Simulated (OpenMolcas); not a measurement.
# Single-point calculation of SiHCl2O2 (part 1 of 3)

System: SiHCl2O2, multiplicity 4.
Method: M06-L/cc-pVDZ, UKS (OpenMolcas 26.06).

The geometry is that of the parent species in another charge or spin state. The geometry comes from this level: PBE0-D4/def2-TZVP.

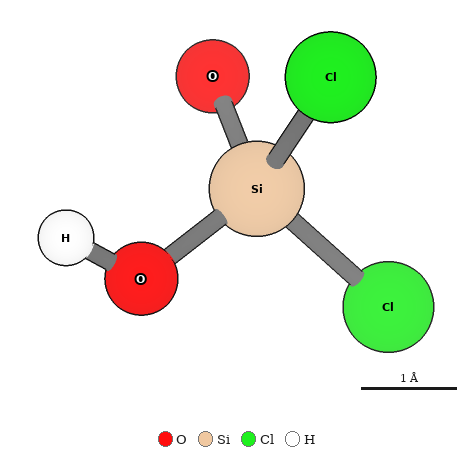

Figure 1. The structure as given in the input (ball-and-stick view, seen at a tilt). Bond lengths as drawn: Cl–Si 2.01 to 2.03 Å, H–O 0.96 Å and O–Si 1.62 to 1.65 Å.

**Input**
```
* Cl2HO2Si Kohn-Sham DFT
&GATEWAY
BasLib=$CurrDir
Coord
6
angstrom
O       -1.226100       0.180900       1.211600
Si      -0.270900       0.041200      -0.123700
O        1.051900      -0.855800       0.114900
Cl      -1.218400      -0.789200      -1.696000
Cl       0.111400       2.012000      -0.434200
H        1.594100      -0.653200       0.881200
Basis=cc-pVDZ
Group=NoSym
&SEWARD
GridInput
Grid=UltraFine
End of Grid
&SCF
UHF
Spin=4
KSDFT=M06L
Thresholds=1e-10 1e-07 1e-07 1e-05
PrOrbitals=1 2
```

Launched with:
```bash
export MOLCAS_MEM=1860
pymolcas job.input > job.log
```

**Log**
```
--- Start Module: gateway ---

                                              &GATEWAY

                       available to each process: 1.9 GB of memory, 1 thread

 Basis Set     1 Label: O.CC-PVDZ
 Basis set is read from library:.
 basistype.tbl is not found

 Basis Set     2 Label: SI.CC-PVDZ
 Basis set is read from library:.
 basistype.tbl is not found

 Basis Set     3 Label: O.CC-PVDZ
 Basis set is read from library:.
 basistype.tbl is not found

 Basis Set     4 Label: CL.CC-PVDZ
 Basis set is read from library:.
 basistype.tbl is not found

 Basis Set     5 Label: H.CC-PVDZ
 Basis set is read from library:.
 basistype.tbl is not found

++    Symmetry information:
      ---------------------

                    Character Table for C1

                             E
                    a        1  x, y, xy, Rz, z, xz, Ry, yz, Rx, I
--

++    Basis set information:
      ----------------------

      Basis set label: O.CC-PVDZ.........

      Electronic valence basis set:
      ------------------
      Associated Effective Charge   8.000000 au
      Associated Actual Charge      8.000000 au
      Nuclear Model: Point charge

      Shell  nPrim  nBasis  Cartesian Spherical Contaminant
         s       9       3        X
         p       4       2        X
         d       1       1                 X

      Basis set label: SI.CC-PVDZ.........

      Electronic valence basis set:
      ------------------
      Associated Effective Charge  14.000000 au
      Associated Actual Charge     14.000000 au
      Nuclear Model: Point charge

      Shell  nPrim  nBasis  Cartesian Spherical Contaminant
         s      12       4        X
         p       8       3        X
         d       1       1                 X

      Basis set label: O.CC-PVDZ.........

      Electronic valence basis set:
      ------------------
      Associated Effective Charge   8.000000 au
      Associated Actual Charge      8.000000 au
      Nuclear Model: Point charge

      Shell  nPrim  nBasis  Cartesian Spherical Contaminant
         s       9       3        X
         p       4       2        X
         d       1       1                 X

      Basis set label: CL.CC-PVDZ.........

      Electronic valence basis set:
      ------------------
      Associated Effective Charge  17.000000 au
      Associated Actual Charge     17.000000 au
      Nuclear Model: Point charge

      Shell  nPrim  nBasis  Cartesian Spherical Contaminant
         s      12       4        X
         p       8       3        X
         d       1       1                 X

      Basis set label: H.CC-PVDZ.........

      Electronic valence basis set:
      ------------------
      Associated Effective Charge   1.000000 au
      Associated Actual Charge      1.000000 au
      Nuclear Model: Point charge

      Shell  nPrim  nBasis  Cartesian Spherical Contaminant
         s       4       2        X
         p       1       1        X
--

++    Molecular structure info:
      -------------------------

                    ************************************************
                    **** Cartesian Coordinates / bohr, angstrom ****
                    ************************************************

     Center  Label                x              y              z                     x              y              z
        1      O1              -2.316993       0.341851       2.289592             -1.226100       0.180900       1.211600
        2      SI2             -0.511927       0.077857      -0.233759             -0.270900       0.041200      -0.123700
        3      O3               1.987803      -1.617228       0.217130              1.051900      -0.855800       0.114900
        4      CL4             -2.302442      -1.491372      -3.204976             -1.218400      -0.789200      -1.696000
        5      CL5              0.210515       3.802129      -0.820519              0.111400       2.012000      -0.434200
        6      H6               3.012412      -1.234369       1.665227              1.594100      -0.653200       0.881200

                    ***************************************
                    *    InterNuclear Distances / bohr    *
                    ***************************************

               1 O1            2 SI2           3 O3            4 CL4           5 CL5           6 H6
    1 O1       0.000000
    2 SI2      3.113721        0.000000
    3 O3       5.163755        3.053729        0.000000
    4 CL4      5.792339        3.807434        5.489339        0.000000
    5 CL5      5.294772        3.838804        5.796973        6.326274        0.000000
    6 H6       5.592573        4.212962        1.814770        7.213363        6.276613        0.000000

                    *******************************************
                    *    InterNuclear Distances / angstrom    *
                    *******************************************

               1 O1            2 SI2           3 O3            4 CL4           5 CL5           6 H6
    1 O1       0.000000
    2 SI2      1.647710        0.000000
    3 O3       2.732541        1.615964        0.000000
    4 CL4      3.065174        2.014807        2.904833        0.000000
    5 CL5      2.801873        2.031407        3.067626        3.347720        0.000000
    6 H6       2.959462        2.229404        0.960335        3.817147        3.321441        0.000000
--

            Nuclear Potential Energy            366.85849390 au

--- Stop Module: gateway /rc=_RC_ALL_IS_WELL_ ---

--- Start Module: seward ---

                                              &SEWARD

                       available to each process: 1.9 GB of memory, 1 thread

               SEWARD will generate:
                  Multipole Moment integrals up to order  2
                  Kinetic Energy integrals
                  Nuclear Attraction integrals (point charge)
                  One-Electron Hamiltonian integrals
                  Velocity integrals
                  Orbital angular momentum around ( -0.6852   0.4686  -0.8061 )
                  Velocity quadrupole around ( -0.6852   0.4686  -0.8061 )
                  Two-Electron Repulsion integrals

                   Integrals are discarded if absolute value <: 1.00E-14
                   Integral cutoff threshold is set to       <: 1.00E-16

            Nuclear Potential Energy            366.85849390 au

      Basis set specifications :
      Symmetry species         a
      Basis functions           87

--- Stop Module: seward /rc=_RC_ALL_IS_WELL_ ---
--- Module seward spent 2 seconds ---

--- Start Module: scf ---

                                                &SCF

                       available to each process: 1.9 GB of memory, 1 thread

++    Input section:
      --------------

      Header of the integral files:

      Cartesian coordinates in angstrom:
      -----------------------------------------------------
      No.  Label        X            Y            Z
      -----------------------------------------------------
       1   O1        -1.22610000   0.18090000   1.21160000
       2   SI2       -0.27090000   0.04120000  -0.12370000
       3   O3         1.05190000  -0.85580000   0.11490000
       4   CL4       -1.21840000  -0.78920000  -1.69600000
       5   CL5        0.11140000   2.01200000  -0.43420000
       6   H6         1.59410000  -0.65320000   0.88120000
      -----------------------------------------------------
      Nuclear repulsion energy =  366.85849390
--

++    Orbital specifications:
      -----------------------

      Symmetry species               1
                                     a
      Frozen orbitals                0
      Start temperature = 0.500
      End temperature   = 0.010
      Temperature Factor= 0.460
      Deleted orbitals               0
      Total number of orbitals      87
      Number of basis functions     87
--

      Molecular charge                           0.000

      Numerical integration parameters
      --------------------------------
      Radial quadrature type:                         MHL
      Size of radial grid:                            99
      Lebedev angular grid:                           41
      Angular grid pruned with the crowding factor:  1.00E+10
                                 and fading factor:  1.00E+01
      Screening threshold for integral computation:   1.00E-11
      Radial quadrature accuracy:                     1.00E-25
      Maximum batch size:                             128
      AO values are stored on disk
      The same grid will be used for all iterations.

      DFT functional specifications
      -----------------------------
      Using Libxc version: 6.2.2
      Please cite the following reference:
      S. Lehtola, C. Steigemann, M. J.T. Oliveira, and M. A.L. Marques.,  SoftwareX 7, 1–5 (2018) doi:10.1016/j.softx.2017.11.002

      * Minnesota M06-L exchange functional
      * Minnesota M06-L correlation functional
        - Y. Zhao and D. G. Truhlar.,  Theor. Chem. Acc. 120, 215 (2008) doi:10.1007/s00214-007-0310-x

++    Optimization specifications:
      ----------------------------

      SCF Algorithm: Conventional USCF
      D(i)-D(i-1) density differences are used
      Number of density matrices in core                 5
      Maximum number of NDDO SCF iterations            400
      Maximum number of HF SCF iterations              400
      Threshold for SCF energy change             1.00E-10
      Threshold for density matrix                1.00E-07
      Threshold for Fock matrix                   1.00E-07
      Threshold for linear dependence             1.00E-09
      Threshold at which DIIS is turned on        1.50E-01
      Maximum depth in the DIIS procedure                5
      Maximum depth in the BFGS Hessian update          30
      Threshold at which QNR/C2DIIS is turned on  7.50E-02
      Threshold for Norm(delta) (QNR/C2DIIS)      1.00E-05
      All orbitals punched on: UHFORB
--

      Input vectors read from INPORB
      Orbital file label: *Guess orbitals

++ Convergence information
                               UHF M06L       iterations: Energy and convergence statistics

Iter     Tot. M06L       One-elec.       Two-elec.     Energy      Max Dij or  Max Fij      DNorm      TNorm      AccCon     Time
         Energy          Energy          Energy        Change      Delta Norm                                                in Sec.

 The total and one-electron energies are shifted by a value of      1000. a.u.

   1  -357.168175423 -1698.602970552   974.576301230   0.00E+00    2.16E-01*   5.14E-01*    1.47E+01   2.55E+02   None         4.
   2  -351.531107639 -1697.983500203   979.593898665   5.64E+00*   2.30E-01*   4.97E-02*    1.97E+01   2.54E+02   EDIIS        4.
   3  -358.721310942 -1708.042586336   982.462781495  -7.19E+00*   5.51E-01*   2.18E-01*    1.15E+01   2.55E+02   EDIIS        4.
   4  -354.779554674 -1695.768409348   974.130360775   3.94E+00*   1.11E-01*   1.89E-01*    9.19E+00   2.56E+02   EDIIS        4.
   5  -360.528521267 -1703.336295341   975.949280176  -5.75E+00*   4.92E-01*   1.44E-01*    5.20E+00   2.55E+02   EDIIS        4.
   6  -358.256672833 -1708.125258814   983.010092082   2.27E+00*   3.30E-01*   9.40E-02*    5.97E+00   2.55E+02   EDIIS        4.
   7  -360.349038872 -1707.705989116   980.498456346  -2.09E+00*   3.17E-01*   9.68E-02*    3.63E+00   2.56E+02   EDIIS        4.
   8  -359.640566965 -1706.479882889   979.980822025   7.08E-01*   2.69E-01*   5.05E-02*    3.79E+00   2.55E+02   EDIIS        4.
   9  -360.734871574 -1705.136405054   977.543039581  -1.09E+00*   7.49E-01*   5.93E-02*    2.25E+00   2.55E+02   EDIIS        4.
  10  -360.515362593 -1705.577788623   978.203932132   2.20E-01*   5.29E-01*   3.61E-02*    2.20E+00   2.55E+02   EDIIS        4.
  11  -360.695761216 -1705.355210440   977.800955325  -1.80E-01*   1.36E-01*   1.17E-02*    1.07E+00   2.55E+02   EDIIS        4.
  12  -360.744210514 -1705.221004938   977.618300526  -4.84E-02*   2.95E-01*   9.56E-03*    3.34E-01   2.55E+02   EDIIS        4.
  13  -360.737919263 -1705.053526382   977.457113220   6.29E-03*   1.40E-01*   8.18E-03*    5.20E-01   2.55E+02   EDIIS        4.

       Fermi aufbau procedure completed!
      nOcc(alpha)=   34
      nOcc(beta) =   31

  14  -360.743160352 -1705.077680268   977.476026017  -5.24E-03*   2.49E-01*   1.45E-02*    5.08E-01   2.55E+02   c2DIIS       4.
  15  -360.733774188 -1705.198234629   977.605966542   9.39E-03*   1.61E-01*   7.75E-03*    1.13E+00   2.55E+02   c2DIIS       4.
  16  -360.744656107 -1705.135153336   977.532003331  -1.09E-02*   1.43E-01*   2.35E-03*    4.83E-01   2.55E+02   c2DIIS       4.
  17  -360.746567414 -1705.113163244   977.508101932  -1.91E-03*   6.54E-02*   2.09E-03*    3.08E-01   2.55E+02   c2DIIS       4.
  18  -360.747685653 -1705.079102500   977.472922948  -1.12E-03*   3.94E-01*   3.40E-03*    1.13E-01   2.55E+02   QNRc2DIIS    4.
  19  -360.738205309 -1705.005450535   977.408751327   9.48E-03*   3.31E-01*   1.83E-02*    6.21E-01   2.55E+02   QNRc2DIIS    4.
  20  -360.746002720 -1705.048278747   977.443782129  -7.80E-03*   1.96E-01*   1.43E-02*    4.86E-01   2.55E+02   QNRc2DIIS    4.
  21  -360.748007730 -1705.061366967   977.454865339  -2.01E-03*   2.31E-02*   1.57E-03*    2.53E-01   2.55E+02   QNRc2DIIS    4.
  22  -360.748009674 -1705.063532263   977.457028690  -1.94E-06*   4.69E-02*   1.07E-03*    2.91E-02   2.55E+02   QNRc2DIIS    4.
  23  -360.748035726 -1705.007636946   977.401107321  -2.61E-05*   4.68E-02*   1.39E-03*    8.70E-02   2.55E+02   QNRc2DIIS    4.
  24  -360.748084693 -1705.030993707   977.424415115  -4.90E-05*   4.33E-02*   6.29E-04*    6.79E-02   2.55E+02   QNRc2DIIS    4.
  25  -360.748098879 -1704.983279924   977.376687147  -1.42E-05*   3.31E-02*   8.82E-04*    8.05E-02   2.55E+02   QNRc2DIIS    4.
  26  -360.748118806 -1704.992198670   977.385585966  -1.99E-05*   3.22E-02*   3.47E-04*    4.73E-02   2.55E+02   QNRc2DIIS    4.
  27  -360.748124788 -1704.971507769   977.364889083  -5.98E-06*   7.13E-03*   1.60E-04*    5.61E-02   2.55E+02   QNRc2DIIS    4.
  28  -360.748125535 -1704.981556658   977.374937225  -7.47E-07*   5.61E-03*   1.50E-04*    9.71E-03   2.55E+02   QNRc2DIIS    4.
  29  -360.748126126 -1704.981624033   977.375004009  -5.91E-07*   8.09E-03*   1.03E-04*    8.95E-03   2.55E+02   QNRc2DIIS    4.
  30  -360.748126532 -1704.968529686   977.361909255  -4.07E-07*   3.48E-03*   6.44E-05*    1.32E-02   2.55E+02   QNRc2DIIS    4.
  31  -360.748126734 -1704.971649148   977.365028515  -2.02E-07*   1.83E-03*   2.61E-05*    5.44E-03   2.55E+02   QNRc2DIIS    4.
  32  -360.748126759 -1704.972311688   977.365691030  -2.55E-08*   5.00E-04*   1.03E-05*    3.11E-03   2.55E+02   QNRc2DIIS    4.
  33  -360.748126765 -1704.972144427   977.365523764  -5.07E-09*   1.63E-04*   3.12E-06*    9.01E-04   2.55E+02   QNRc2DIIS    4.
  34  -360.748126765 -1704.971865037   977.365244373  -6.96E-10*   6.80E-05*   1.16E-06*    2.47E-04   2.55E+02   QNRc2DIIS    4.
  35  -360.748126765 -1704.971907558   977.365286895  -7.32E-11    2.35E-05*   6.41E-07*    1.60E-04   2.55E+02   QNRc2DIIS    4.
  36  -360.748126765 -1704.971860333   977.365239669  -1.75E-11    1.28E-05*   5.69E-07*    5.20E-05   2.55E+02   QNRc2DIIS    4.
  37  -360.748126765 -1704.971878290   977.365257626   0.00E+00    4.05E-06    1.15E-07*    2.89E-05   2.55E+02   QNRc2DIIS    4.
  38  -360.748126765 -1704.971874303   977.365253639  -6.14E-12    1.54E-06    7.39E-08     9.93E-06   2.55E+02   QNRc2DIIS    4.

       Convergence after  38 Iterations
--

 *****************************************************************************************************************************
 *                                             SCF/KS-DFT Program, Final results                                             *
 *                                                       Final Results                                                       *
 *****************************************************************************************************************************
```

Timing: the OpenMolcas run behind this (6 atoms in its input) needed 2.5 min on one thread of Arm Neoverse V2. The host was shared with other jobs.
